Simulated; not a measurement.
**Geometry relaxation, with input and output: Mo$_{12}$N (part 1 of 2)**

- system: Mo$_{12}$N (slab, 13 atoms in the cell)
- method: DFT PBE, scalar-relativistic, plane waves, PAW, no spin polarisation

The structure derives from an entry of the Crystallography Open Database. The input holds or restrains some coordinates. Forces given for the steps count only the free coordinates. Figures and captions count atoms from 1; the log counts them from 0 in places.

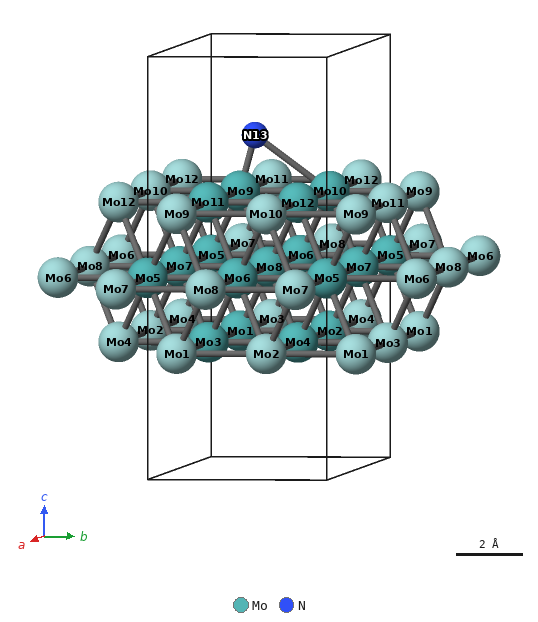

*The structure as given in the input (ball-and-stick view of the cell of the calculation, with the vacuum cut short, seen slightly off an axis; neighbours outside the cell are drawn fainter; atoms are numbered from 1 in the order of the input). An atom can appear more than once, as a periodic image.*

Input file:
```yaml
crystal:
  lattice:
    - [5.4740406976, 0.0, 0.0]
    - [-1.8246802325, 5.1609750637, 0.0]
    - [0.0, 0.0, 19.8082144129]
  atoms:
    - { symbol: Mo, position: [0.25, 0.25, 0.2019364248] }
    - { symbol: Mo, position: [0.25, 0.75, 0.2019364248] }
    - { symbol: Mo, position: [0.75, 0.25, 0.2019364248] }
    - { symbol: Mo, position: [0.75, 0.75, 0.2019364248] }
    - { symbol: Mo, position: [0.0, 0.0, 0.3106872619] }
    - { symbol: Mo, position: [0.0, 0.5, 0.3106872619] }
    - { symbol: Mo, position: [0.5, 0.0, 0.3106872619] }
    - { symbol: Mo, position: [0.5, 0.5, 0.3106872619] }
    - { symbol: Mo, position: [0.25, 0.25, 0.4194327787] }
    - { symbol: Mo, position: [0.25, 0.75, 0.4194327787] }
    - { symbol: Mo, position: [0.75, 0.25, 0.4194327787] }
    - { symbol: Mo, position: [0.75, 0.75, 0.4194327787] }
    - { symbol: "N", position: [0.25, 0.3333333333, 0.5062654414] }
basis:
  ecutwfc: 420
kpoints:
  mp_grid: { grid: [5, 5, 1] }
hamiltonian:
  xc: pbe
scf:
  occupations: { method: gaussian, width: 0.1 }
output:
  forces: true
  eigenvalues: true
  write_density: true
  write_potential: true
  elf: true
  volumetric_format: npy
relax:
  adjacent_minimum: "off"
  f_tol: 0.025
  max_steps: 16
  constraints:
    - { sites: [0, 1, 2, 3, 4, 5, 6, 7, 8, 9, 10, 11] }
    - { sites: [12], fix: xy }
efield:
  axis: 3
  dipole_correction: true
  ramp_width: 0.04
```

Hardware: 4 threads of Arm Neoverse V2, 24 GiB of memory available, shared host.

Command:
```bash
dft run input.yaml --threads 4 --pin off --max-ram 12288MiB --backend cpu --events-out ev --progress --plain --runs-dir out
```

Log:
```
Engine: dft, aarch64-unknown-linux-gnu
Pseudopotentials: kind: paw
Pseudopotential: Mo, paw, valence charge 14, recommended cutoff 420 eV (normal), Mo.paw
Pseudopotential: N, paw, valence charge 5, recommended cutoff 420 eV (normal), N.paw
Functional definition: PBE
  parameter kappa = 0.804
  parameter beta = 0.06672455060314922
  exchange = pbe_x(kappa = kappa, mu = beta*pi^2/3)
  correlation = pbe_c(beta = beta)
Crystal: 13 atoms, lattice volume = 559.610 Å³
Basis set: ecut = 420 eV, 10923 PW (Γ), exchange–correlation on 80×80×270 points (8 copies of the dense FFT grid, shifted against one another)
Bands: 104, of which v1, the nominal top of the filled ones, is band 87 counted from 1 (86 counted from 0)
Symmetry: 1 space group operations
Space group: P1 (ITA 1), of the structure as read, at distance tolerance 8.2e-5 Å
k-points: 13 of 25 (time reversal used)
Non-local potential: Mo, projectors of the file, l = 0: 3, l = 1: 2, l = 2: 2, l = 3: 1
Non-local potential: N, projectors of the file, l = 0: 2, l = 1: 2, l = 2: 1
PAW form: soft (Blöchl's): semilocal exchange-correlation on the pseudo side does not see the compensation charge
PAW one-centre angular grid: Mo, 590 points (default); XC on 64 Gauss nodes
PAW one-centre angular grid: N, 110 points (default); XC on 64 Gauss nodes
Initial density: superposition of atomic densities (neutral atoms: chi_scale 0, normalization atom), corrected by the library's trained network
Initial wavefunctions: pseudopotential atomic-orbital guess
Functional: x = pbe(κ = 0.804, μ = 0.2195149727645171), c = pbe(β = 0.06672455060314922)
SCF iter   1: F=—  HF=-59845.482224 eV  |F-HF|=—  |Δ(HF+E_count)|=         —  Δρ=7.38e-3  dr2=2.03e0  ethr=1.77e-3  p=-0.172 e·Å  D=-5.57e-2 V/Å  ΔV_dip=1.10 eV  dr2_dipole=5.42e-1  V_vac-E_F(+/−)=5.80/4.69 eV  ⟨swp⟩=9.5  Hψ=6807  notcnv=0
efield: sawtooth ramp at fractional position 0.8341 (placed from the atoms, in the widest stretch of the axis that holds none; the zero of the levels goes with the place), width 0.0400; the density the first Hamiltonian is built on has a dipole p = -0.172 e·Å; the dipole correction subtracts the counter field D = -5.57e-2 V/Å, which shifts the + side's vacuum level by +1.10 eV against the − side's; the planar-averaged density in the ramp window peaks in size at 6.0e-5 e/Å³
preconditioner: auto → LDOS  [metal: Δε(μ)=0.024 eV  Ē_g=4.024 eV  σ=0.100 eV  W_gap=0.13  n_scr=94 (ndim 8)  ℏωp=13.8 eV  f_vac=0.566  D(μ)=13.18/eV (n_scr^D=80)  β→1.0]
SCF iter   2: F=—  HF=-59845.435416 eV  |F-HF|=—  |Δ(HF+E_count)|=   4.68e-2  Δρ=3.46e-3  dr2=1.66e-1  ethr=1.17e-3  p=-0.172 e·Å  D=-5.56e-2 V/Å  ΔV_dip=1.10 eV  dr2_dipole=3.09e-3  V_vac-E_F(+/−)=5.77/4.67 eV  ⟨swp⟩=2.0  Hψ=1663  notcnv=0  defer=90
SCF iter   3: F=—  HF=-59845.421331 eV  |F-HF|=—  |Δ(HF+E_count)|=   1.41e-2  Δρ=9.19e-4  dr2=2.44e-2  ethr=9.57e-5  p=-0.168 e·Å  D=-5.42e-2 V/Å  ΔV_dip=1.07 eV  dr2_dipole=4.65e-3  V_vac-E_F(+/−)=5.75/4.68 eV  ⟨swp⟩=2.0  Hψ=1808  notcnv=0  defer=100
SCF iter   4: F=—  HF=-59845.420683 eV  |F-HF|=—  |Δ(HF+E_count)|=   6.48e-4  Δρ=2.77e-4  dr2=1.26e-3  ethr=1.41e-5  p=-0.168 e·Å  D=-5.44e-2 V/Å  ΔV_dip=1.08 eV  dr2_dipole=2.70e-4  V_vac-E_F(+/−)=5.75/4.68 eV  ⟨swp⟩=2.0  Hψ=1740  notcnv=0  defer=100
SCF iter   5: F=—  HF=-59845.420990 eV  |F-HF|=—  |Δ(HF+E_count)|=   3.07e-4  Δρ=9.30e-5  dr2=1.44e-4  ethr=7.27e-7  p=-0.168 e·Å  D=-5.42e-2 V/Å  ΔV_dip=1.07 eV  dr2_dipole=2.31e-5  V_vac-E_F(+/−)=5.75/4.68 eV  ⟨swp⟩=2.1  Hψ=1857  notcnv=0  defer=10
SCF iter   6: F=—  HF=-59845.421010 eV  |F-HF|=—  |Δ(HF+E_count)|=   1.96e-5  Δρ=3.91e-5  dr2=1.67e-5  ethr=8.34e-8  p=-0.167 e·Å  D=-5.41e-2 V/Å  ΔV_dip=1.07 eV  dr2_dipole=7.19e-8  V_vac-E_F(+/−)=5.75/4.68 eV  ⟨swp⟩=2.0  Hψ=1751  notcnv=0  defer=10
SCF iter   7: F=-59845.421013 eV  HF=-59845.421013 eV  |F-HF|=6.55e-7  |Δ(HF+E_count)|=   3.25e-6  Δρ=1.15e-5  dr2=1.03e-6  ethr=9.03e-9  p=-0.167 e·Å  D=-5.41e-2 V/Å  ΔV_dip=1.07 eV  dr2_dipole=7.24e-8  V_vac-E_F(+/−)=5.75/4.68 eV  ⟨swp⟩=23.7  Hψ=13779  notcnv=0
SCF 1 converged in 7 iterations: F = -59845.421013 eV  dr2 = 1.03e-6
  greatest PAW one-centre occupation: 0.999 electrons in one spin orbital (limit 2), on the Mo atom at site 8 (counted from 0), in its partial waves of l = 0
relax step   1: F+E_penalty+E_count = -59845.42101342 eV  Δ(F+E_penalty+E_count) = +0.000e0 eV  max|allowed force component| = 1.145e0 eV/Å  Δτ_max = 0.0000 Å  (7 SCF iters, dr2 threshold 1.56e-5 eV, accepted)
Initial density: handed on by an earlier stage of this run
Initial wavefunctions: those handed on with the density
iter 1 solved again at ethr=4.96e-6 eV; its pass at ethr=3.10e-3 eV (dr2=8.59e-3 eV) is discarded
SCF iter   1: F=—  HF=-59845.441954 eV  |F-HF|=—  |Δ(HF+E_count)|=         —  Δρ=1.37e-3  dr2=8.15e-3  ethr=4.96e-6  p=-0.167 e·Å  D=-5.41e-2 V/Å  ΔV_dip=1.07 eV  dr2_dipole=8.93e-5  V_vac-E_F(+/−)=5.75/4.68 eV  ⟨swp⟩=2.0  Hψ=3665  notcnv=0  defer=12
efield: sawtooth ramp at fractional position 0.8341 (handed on by an earlier solve), width 0.0400; the density the first Hamiltonian is built on has a dipole p = -0.167 e·Å; the dipole correction subtracts the counter field D = -5.41e-2 V/Å, which shifts the + side's vacuum level by +1.07 eV against the − side's; the planar-averaged density in the ramp window peaks in size at 3.7e-6 e/Å³
preconditioner: auto → LDOS  [metal: Δε(μ)=0.012 eV  Ē_g=4.023 eV  σ=0.100 eV  W_gap=0.07  n_scr=94 (ndim 8)  ℏωp=13.8 eV  f_vac=0.567  D(μ)=14.24/eV (n_scr^D=88)  β→1.0]
SCF iter   2: F=—  HF=-59845.441183 eV  |F-HF|=—  |Δ(HF+E_count)|=   7.71e-4  Δρ=5.20e-4  dr2=2.40e-3  ethr=4.71e-6  p=-0.158 e·Å  D=-5.12e-2 V/Å  ΔV_dip=1.01 eV  dr2_dipole=7.48e-5  V_vac-E_F(+/−)=5.69/4.68 eV  ⟨swp⟩=3.1  Hψ=2135  notcnv=0  defer=12
SCF iter   3: F=—  HF=-59845.440829 eV  |F-HF|=—  |Δ(HF+E_count)|=   3.53e-4  Δρ=1.19e-4  dr2=1.19e-4  ethr=1.39e-6  p=-0.160 e·Å  D=-5.16e-2 V/Å  ΔV_dip=1.02 eV  dr2_dipole=3.37e-9  V_vac-E_F(+/−)=5.70/4.68 eV  ⟨swp⟩=3.0  Hψ=2279  notcnv=0  defer=12
SCF iter   4: F=-59845.440798 eV  HF=-59845.440806 eV  |F-HF|=7.78e-6  |Δ(HF+E_count)|=   2.36e-5  Δρ=3.04e-5  dr2=1.12e-5  ethr=4.73e-8  p=-0.159 e·Å  D=-5.14e-2 V/Å  ΔV_dip=1.02 eV  dr2_dipole=2.48e-7  V_vac-E_F(+/−)=5.70/4.68 eV  ⟨swp⟩=19.8  Hψ=15197  notcnv=0
SCF 2 converged in 4 iterations: F = -59845.440798 eV  dr2 = 1.12e-5
relax step   2: F+E_penalty+E_count = -59845.44079801 eV  Δ(F+E_penalty+E_count) = -1.978e-2 eV  max|allowed force component| = 3.649e-1 eV/Å  Δτ_max = 0.0260 Å  (4 SCF iters, dr2 threshold 8.19e-5 eV, accepted)
SCF iter   1: F=—  HF=-59845.442747 eV  |F-HF|=—  |Δ(HF+E_count)|=         —  Δρ=6.18e-4  dr2=1.69e-3  ethr=9.46e-6  p=-0.159 e·Å  D=-5.14e-2 V/Å  ΔV_dip=1.02 eV  dr2_dipole=1.64e-5  V_vac-E_F(+/−)=5.70/4.68 eV  ⟨swp⟩=2.0  Hψ=2394  notcnv=0
efield: sawtooth ramp at fractional position 0.8341 (handed on by an earlier solve), width 0.0400; the density the first Hamiltonian is built on has a dipole p = -0.159 e·Å; the dipole correction subtracts the counter field D = -5.14e-2 V/Å, which shifts the + side's vacuum level by +1.02 eV against the − side's; the planar-averaged density in the ramp window peaks in size at 3.7e-6 e/Å³
preconditioner: auto → LDOS  [metal: Δε(μ)=0.012 eV  Ē_g=4.026 eV  σ=0.100 eV  W_gap=0.07  n_scr=94 (ndim 8)  ℏωp=13.8 eV  f_vac=0.568  D(μ)=14.25/eV (n_scr^D=88)  β→1.0]
SCF iter   2: F=—  HF=-59845.442924 eV  |F-HF|=—  |Δ(HF+E_count)|=   1.77e-4  Δρ=2.33e-4  dr2=4.71e-4  ethr=9.76e-7  p=-0.155 e·Å  D=-5.00e-2 V/Å  ΔV_dip=0.99 eV  dr2_dipole=1.17e-5  V_vac-E_F(+/−)=5.67/4.68 eV  ⟨swp⟩=3.0  Hψ=2501  notcnv=0
SCF iter   3: F=—  HF=-59845.442860 eV  |F-HF|=—  |Δ(HF+E_count)|=   6.42e-5  Δρ=4.89e-5  dr2=1.92e-5  ethr=2.72e-7  p=-0.155 e·Å  D=-5.02e-2 V/Å  ΔV_dip=1.00 eV  dr2_dipole=3.47e-9  V_vac-E_F(+/−)=5.68/4.68 eV  ⟨swp⟩=2.8  Hψ=2207  notcnv=0
SCF iter   4: F=-59845.442855 eV  HF=-59845.442857 eV  |F-HF|=1.43e-6  |Δ(HF+E_count)|=   3.02e-6  Δρ=1.52e-5  dr2=2.39e-6  ethr=4.81e-9  p=-0.155 e·Å  D=-5.01e-2 V/Å  ΔV_dip=0.99 eV  dr2_dipole=6.36e-8  V_vac-E_F(+/−)=5.67/4.68 eV  ⟨swp⟩=20.6  Hψ=15329  notcnv=0
SCF 3 converged in 4 iterations: F = -59845.442855 eV  dr2 = 2.39e-6
  Residual-converged pass: ⟨swp⟩=1.1  Hψ=1405  notcnv=0  max |occ|·‖R‖ = 7.0e-9 eV (tolerance 1.0e-8 eV)  dr2=2.39e-6  dr2_onsite=4.68e-8  max |Δocc| = 2.3e-10
relax step   3: F+E_penalty+E_count = -59845.44285535 eV  Δ(F+E_penalty+E_count) = -2.057e-3 eV  max|allowed force component| = 1.552e-2 eV/Å  Δτ_max = 0.0116 Å  (4 SCF iters, dr2 threshold 8.32e-6 eV, accepted)
iter 1 solved again at ethr=1.37e-9 eV; its pass at ethr=3.10e-3 eV (dr2=2.37e-6 eV) is discarded
SCF iter   1: F=—  HF=-59845.442804 eV  |F-HF|=—  |Δ(HF+E_count)|=         —  Δρ=1.52e-5  dr2=2.38e-6  ethr=1.37e-9  p=-0.155 e·Å  D=-5.01e-2 V/Å  ΔV_dip=0.99 eV  dr2_dipole=6.03e-8  V_vac-E_F(+/−)=5.67/4.68 eV  ⟨swp⟩=1.0  Hψ=3224  notcnv=0
efield: sawtooth ramp at fractional position 0.8341 (handed on by an earlier solve), width 0.0400; the density the first Hamiltonian is built on has a dipole p = -0.155 e·Å; the dipole correction subtracts the counter field D = -5.01e-2 V/Å, which shifts the + side's vacuum level by +0.99 eV against the − side's; the planar-averaged density in the ramp window peaks in size at 3.7e-6 e/Å³
preconditioner: auto → LDOS  [metal: Δε(μ)=0.013 eV  Ē_g=4.025 eV  σ=0.100 eV  W_gap=0.07  n_scr=94 (ndim 8)  ℏωp=13.8 eV  f_vac=0.568  D(μ)=14.23/eV (n_scr^D=88)  β→1.0]
SCF iter   2: F=—  HF=-59845.442857 eV  |F-HF|=—  |Δ(HF+E_count)|=   5.30e-5  Δρ=1.49e-5  dr2=2.11e-6  ethr=1.37e-9  p=-0.155 e·Å  D=-5.01e-2 V/Å  ΔV_dip=0.99 eV  dr2_dipole=5.11e-8  V_vac-E_F(+/−)=5.67/4.68 eV  ⟨swp⟩=2.0  Hψ=2223  notcnv=0
SCF iter   3: F=—  HF=-59845.442857 eV  |F-HF|=—  |Δ(HF+E_count)|=   1.23e-7  Δρ=3.63e-6  dr2=1.71e-7  ethr=1.22e-9  p=-0.155 e·Å  D=-5.01e-2 V/Å  ΔV_dip=0.99 eV  dr2_dipole=6.55e-9  V_vac-E_F(+/−)=5.67/4.68 eV  ⟨swp⟩=2.0  Hψ=1860  notcnv=0
SCF iter   4: F=-59845.442857 eV  HF=-59845.442857 eV  |F-HF|=1.83e-8  |Δ(HF+E_count)|=   5.60e-8  Δρ=1.69e-6  dr2=3.07e-8  ethr=5.78e-11  p=-0.155 e·Å  D=-5.01e-2 V/Å  ΔV_dip=0.99 eV  dr2_dipole=1.17e-10  V_vac-E_F(+/−)=5.67/4.68 eV  ⟨swp⟩=12.0  Hψ=10716  notcnv=0
SCF 4 converged in 4 iterations: F = -59845.442857 eV  dr2 = 3.07e-8
relax step   4: F+E_penalty+E_count = -59845.44285697 eV  Δ(F+E_penalty+E_count) = -1.620e-6 eV  max|allowed force component| = 1.555e-2 eV/Å  Δτ_max = 0.0000 Å  (4 SCF iters, accepted)
```

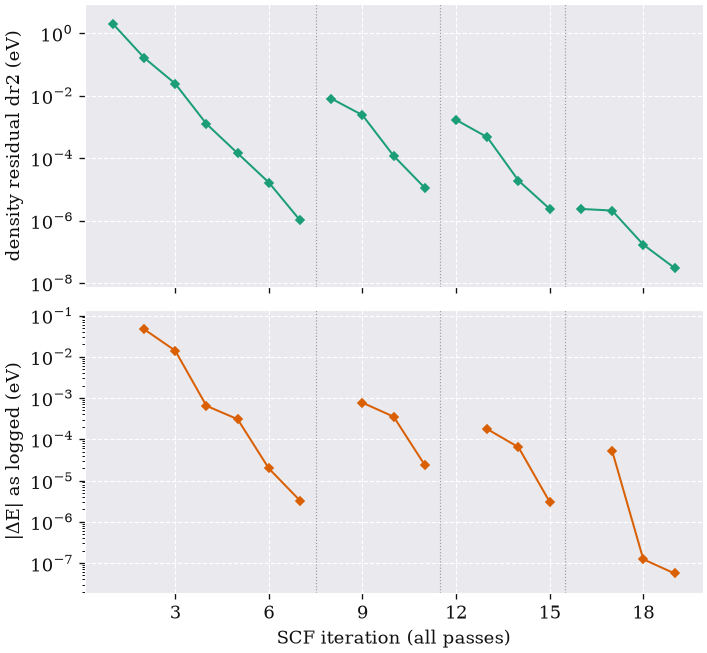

*Convergence of the self-consistent field: density residual dr2 and size of the energy change against the SCF iteration. The dotted lines part the SCF passes of the relaxation: geometry steps, rejected trials and re-solves on a re-selected basis.*

The passes take 7, 4, 4 and 4 iterations.

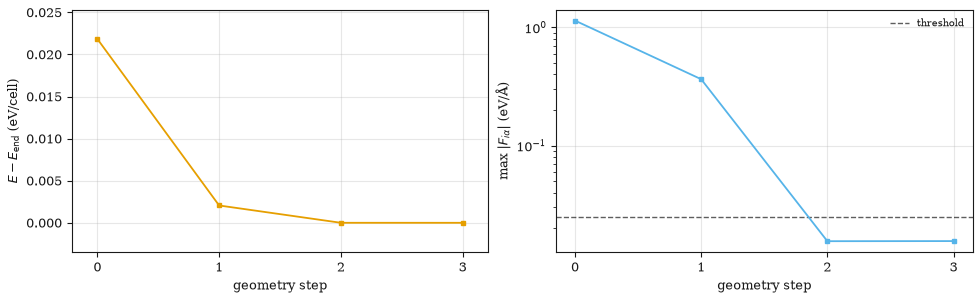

*Progress of the restrained relaxation, step by step (the first geometry is step 0 here and step 1 in the log).*

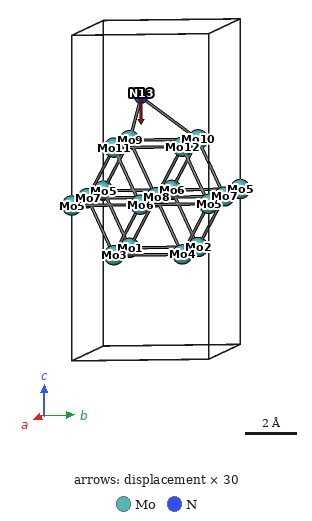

*The starting structure with the displacements as red arrows, magnified 30 times (ball-and-stick view of the cell of the calculation, with the vacuum cut short, seen slightly off an axis).*

N13 moves most: 0.038 Å. Mo stays in place. The cell doesn't change. Among the contacts that change: Mo9–N13 1.779 → 1.743 Å, Mo10–N13 2.857 → 2.834 Å. Over 3 geometry steps the energy falls by 21.8 meV per cell of the calculation. The largest force component goes from 1.1 to 0.016 eV/Å. (Atoms are counted from 1 in the order of the input.)

```
WARN: The output density's exchange-correlation potential varies sharply where the density is thin. Do not read a vacuum level from v_tot or v_xc, or from such a field of the output density. On a cell that repeats whose density bears no net charge and no dipole along the vacuum's axis use v_es (v_loc + v_h of the components); under efield.dipole_correction with no amplitude use v_es + v_field, which holds any external_charges[].barrier, or the levels of the report's work_function block, which leave it out; under a non-zero efield.amplitude the vacuum is tilted and has no level; on a cell that repeats and bears such a dipole with no correction it is tilted too, and efield.dipole_correction with no amplitude gives each side of its ramp a level where efield: is served; in a cell that repeats whose density bears a net charge (total_charge, or a fill off its count) it is curved and has none; of a slab under crystal.periodic whose density bears no net charge use v_es, which has a level on each side, short of where the two are joined; of another it falls or rises all the way out and has none; of a slab beside external_charges read slab_vacuum_level instead, which it has where they leave it neutral. The grid or the basis barely resolves most such structure, and the values can differ between equally converged runs; as a rule a tighter scf.convergence.dr2_threshold does not remove it. Where the density itself ripples (under the LDA too) a higher basis.ecutwfc lessens it. The files hold the spikes' plane waves up to the density's cutoff. Files: v_tot_of_output_density and the like, and their columns of v_z.tsv (output.write_potential); v_xc_of_output_density and the like, and their columns of v_comp_z.tsv (output.write_potential_components). Measured: with its Gaussian average of σ = 0.25 Å subtracted twice, the exchange-correlation potential is over 0.1 eV at 40 of the grid points where the equally averaged density (valence and model cores) is under 1e-3 e/Å³, and 0.227 eV at the most among them, at an averaged density of 1.9e-7 e/Å³. See output.write_potential in the manual, Limitations
SCF converged after 4 iterations
Free energy (F): -59845.442857 eV
Harris-Foulkes:  -59845.442857 eV  (|F-HF|=1.83e-8)
Internal energy: -59845.371728 eV  (E = F + TS)
E sigma→0 (E₀):  -59845.407293 eV
Entropy (-TS):   -0.071129 eV (-5.471 meV/atom)
Fermi energy:    3.881284 eV
Dipole field:    D = -0.050063 V/Å  (p = -0.154824 e·Å, saw-weighted, corrected)
Work function:   Φ+ = 5.6721 eV   Φ− = 4.6804 eV
Levels:          The Fermi level and band energies are counted from a zero that moves with the ramp; work functions are not
--- Per-component energies (eV) ---
  E_band       = -3532.626475
  E_kinetic    = 5405.219820
  E_local      = -151719.933843  (includes V_loc(G=0)·N_el)
  E_nonlocal   = 1769.516760
  E_hartree    = 72787.531433
  E_xc         = -2249.386091
  E_vxc        = -2807.154013  (∫ρ·V_xc dr)
  E_paw        = -38543.848604  (= ΣΔE_a)
  E_vpaw       = -1748.827674  (= ΣTr[D̂ρ^β])
  E_aug_tail   = 0.000601  (compensation charges beyond the density's cutoff)
  E_efield     = 0.003875  (sawtooth field / dipole correction)
  E_vefield    = -6.480102  (∫n·V_field dr)
  E_ewald      = 52705.524320
  E_smearing   = -0.071129  (= −TS)
  E_closure    = -0.000000  (closes the sum)
  Σ components = -59845.442857   (vs F -59845.442857, Δ=0.00e0)
```

Time and hardware: the PBE relaxation behind this (13 atoms in its input) took 74 s (wall time) on 4 threads of Arm Neoverse V2. The machine was shared, so the time is rough. The program was a development build.
